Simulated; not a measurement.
## C₂H₄Si: single-point calculation

C₂H₄Si, computed with RKS PBE0-D4/def2-TZVPP.

The geometry comes from this level: PBE0-D4/def2-TZVP.

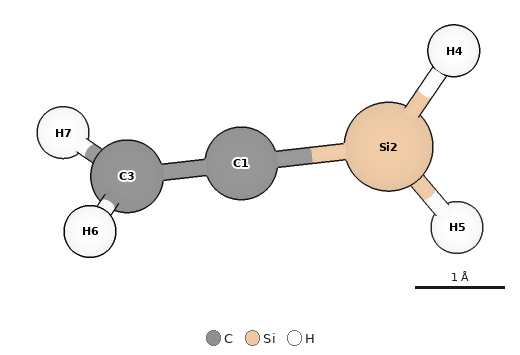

The structure as given in the input (ball-and-stick view, seen at a tilt; atoms are numbered from 1 in the order of the input). Bond lengths as drawn: C–C 1.30 Å, C–H 1.09 Å, C–Si 1.68 Å and H–Si 1.47 Å.

**Input**
```yaml
crystal:
  periodic: [false, false, false]
  atoms:
    - {symbol: C, position_ang: [0.175021, 0.264062, 0.238387]}
    - {symbol: Si, position_ang: [0.169716, 1.664468, -0.695853]}
    - {symbol: C, position_ang: [0.178727, -0.820956, 0.962190]}
    - {symbol: H, position_ang: [0.418429, 2.985826, -0.091807]}
    - {symbol: H, position_ang: [-0.083197, 1.612761, -2.147086]}
    - {symbol: H, position_ang: [1.085982, -1.401375, 1.128740]}
    - {symbol: H, position_ang: [-0.725283, -1.201874, 1.436962]}
basis:
  gaussian: {orbitals: def2-TZVPP}
hamiltonian: {xc: pbe0, dispersion: d4}
output: {orbitals: {seedname: orbitals}}
```

Run on 2 threads of Intel Xeon, 31 GiB of memory available, shared host.

Launched with:
```bash
dft run in.yaml --threads 2 --pin off --events-out ev --progress --plain --max-ram 4352MiB
```

**The program's output**
```
Functional definition: PBE0
  name "PBE0"
  cite "Adamo & Barone, J. Chem. Phys. 110, 6158 (1999) doi:10.1063/1.478522"
  cite "Perdew, Burke & Ernzerhof, Phys. Rev. Lett. 77, 3865 (1996) doi:10.1103/PhysRevLett.77.3865"
  parent pbe
  parameter a = 0.25
  parameter kappa = 0.804
  parameter beta = 0.06672455060314922
  exchange = (1 - a)*pbe_x(kappa = kappa, mu = beta*pi^2/3) + a*exact_x
  correlation = pbe_c(beta = beta)
887 factors; their error is unknown
mean field evaluation 1: about -10000.0438 eV, gradient 5.7e1 eV
mean field evaluation 2: about -9978.9476 eV, gradient 9.5e1 eV
mean field evaluation 4: about -10008.8133 eV, gradient 5.7e0 eV
mean field evaluation 8: about -10008.8965 eV, gradient 1.9e-1 eV
mean field evaluation 16: about -10008.9152 eV, gradient 1.8e-5 eV
mean field -10008.91520913 eV, -367.8208496492 hartree, gradient 1.8e-5 eV, S^2 0.000000; 0 other end points of the search recorded, 0 dependent functions left out
reference -10008.91523799 eV, -367.8208507099 hartree; 15, 15 occupied and 145, 145 virtual orbitals, 887 factors
Total energy: -10009.01367300 eV, -367.8244681295 hartree
```

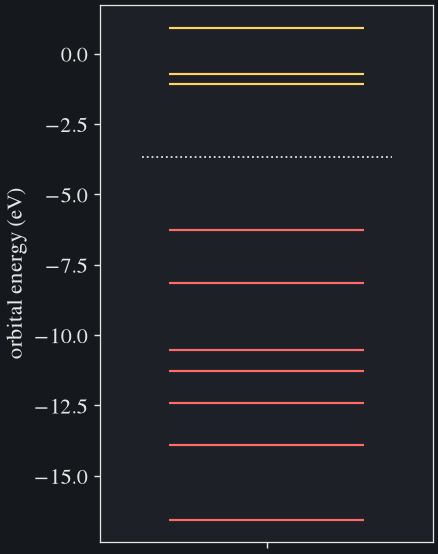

Orbital energies near the frontier; the dotted line parts filled from empty levels, and levels within 0.02 eV of each other stand side by side. Highest filled −6.26 eV, lowest empty −1.08 eV, 5.18 eV apart.

**Results in brief**

| quantity | value |
| --- | --- |
| outcome | converged |
| total energy | −10009.0137 eV |
| mean-field energy | −10008.9152 eV |
| dispersion energy | −0.0984 eV |
| SCF solution under orbital rotations | stable |
| HOMO | −6.26 eV |
| LUMO | −1.08 eV |
| wall time | 0.9 s (CPU time 1.6 s) |
| peak memory | 0.28 GiB |
